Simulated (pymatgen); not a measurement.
# X-ray and neutron powder patterns of Cu₁₂Sb₄S₁₃

Cu₁₂Sb₄S₁₃, cubic, space group I4̄3m (No. 217), a = 10.391 Å. The two patterns below are simulations from the same structure, for Cu Kα₁ radiation (1.5406 Å) and neutrons of 1.594 Å (without magnetic scattering). The axis d doesn’t depend on the wavelength, so lines of the same planes stand at the same place.

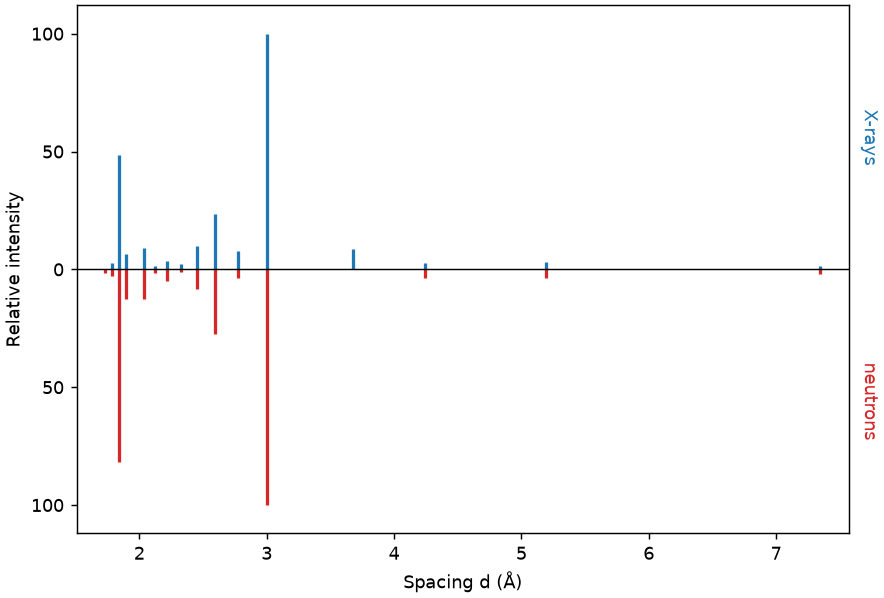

(222), at d = 3.000 Å, is the strongest line with both in the range shown. (440) goes from 48 % with X-rays to 82 % with neutrons. X-rays scatter from electrons, so Sb with 51 of them outweighs S with 16, and the atoms' scattering falls off towards small d. Neutrons scatter from nuclei, without such a fall-off, and with scattering lengths that have nothing to do with the number of electrons: 5.6 fm for Sb, 7.7 fm for Cu and 2.8 fm for S. The X-ray pattern was computed with the atoms at rest, the neutron pattern with B factors of 0.5 to 0.8 Å². Both patterns are scaled to their strongest line in the range shown; lines under about 1 % are missing.

What the underlying runs cost (pymatgen, Cu12Sb4S13), all on 1 thread of Arm Neoverse V1, shared host:

| run | wall time |
| --- | --- |
| X-ray powder pattern | 1.5 s |
| neutron powder pattern | 1.4 s |
